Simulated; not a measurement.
# Mg₂Sn: zone-centre modes as displacements

Mg₂Sn in the cubic space group Fm3̄m. Drawn are two of the zone-centre modes. The arrows give direction and relative size of each atom's displacement. Modes computed with PBE, with spin–orbit coupling by linear response (a plane-wave cutoff of 420 eV and 14 × 14 × 14 k-points), at the computed lattice constants.

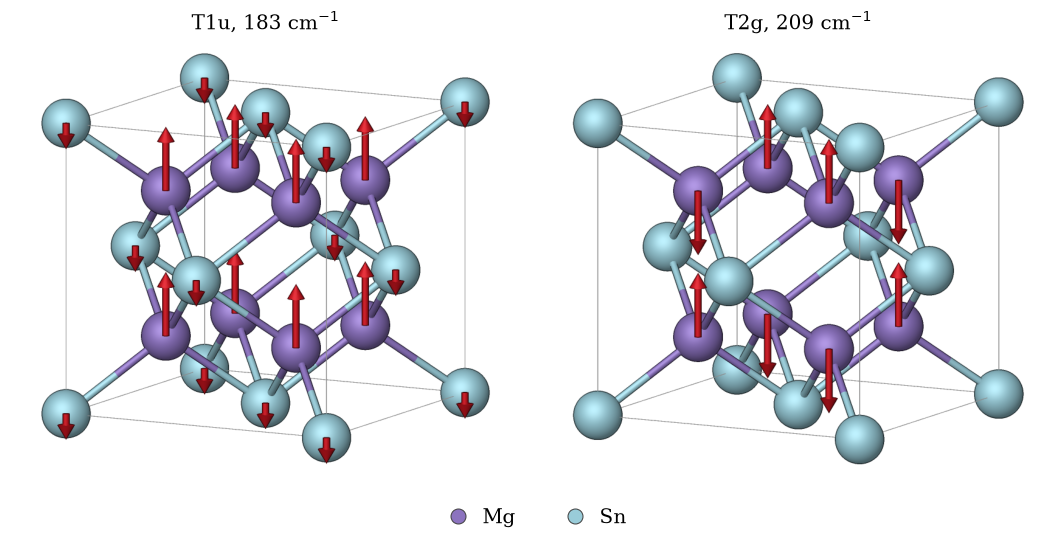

- The T1u mode at 183 cm⁻¹ is threefold, so the motion can also point elsewhere; in it Mg has 71 % of the kinetic energy.
- The T2g mode at 209 cm⁻¹ is threefold, so the motion can also point elsewhere; in it the Sn atom stays at rest and the Mg atoms move.

The run (DFPT phonons, PBE, spin-orbit, Mg2Sn, 3 atoms, k-mesh 14×14×14, cutoff 420 eV) took 96 s on 8 threads of Intel Xeon at 2.70GHz, shared host.
